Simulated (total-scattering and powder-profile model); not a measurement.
# Peak widths in the powder pattern of LiBC₄N₄: size and strain

LiBC₄N₄, cubic, space group P4̄3m (No. 215), with a = 5.481 Å. The lines were simulated for Cu Kα₁ and Kα₂ radiation with everything equal but the crystallites: large ones, ones of 100 nm and 8 nm, and ones with a microstrain of 0.4 %. The left panel shows the shape that the simulation gives one line, without its neighbours; the right one shows the widths of all lines. All widths are those of the Kα₁ line alone; the Kα₂ line beside it widens the peak that is measured.

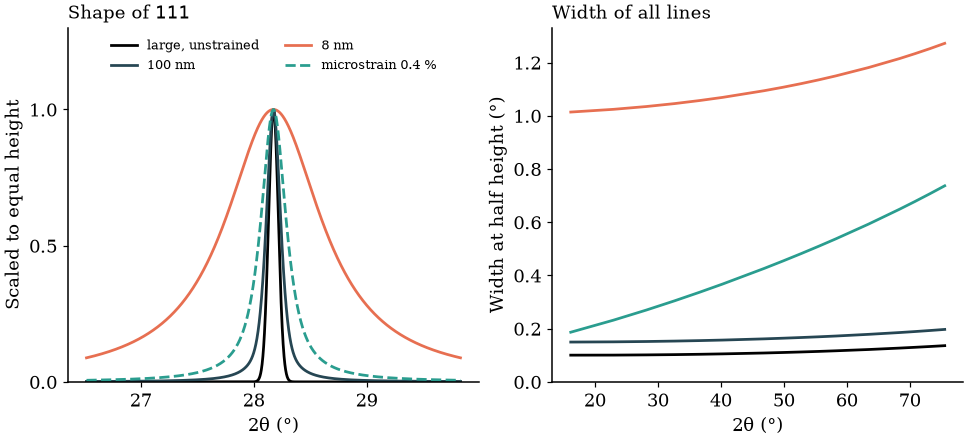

(111) at 28.2° is 0.101° wide for large, unstrained crystallites, which is the instrument's share, and 1.035° for crystallites of 8 nm. Scherrer's formula D = 0.9λ/(β cos θ), with the difference of 0.933° as β, gives 8.8 nm against the 8 nm put in; the two widths don't simply add, since the instrument's part is Gaussian and that of the size Lorentzian. Microstrain, a spread of the lattice constants, broadens lines by 4ε tan θ and so acts most at high angles (0.187° to 0.737° wide over this range at 0.4 %), while the size broadens them by 1/cos θ, nearly evenly at low angles. That difference tells the two apart.
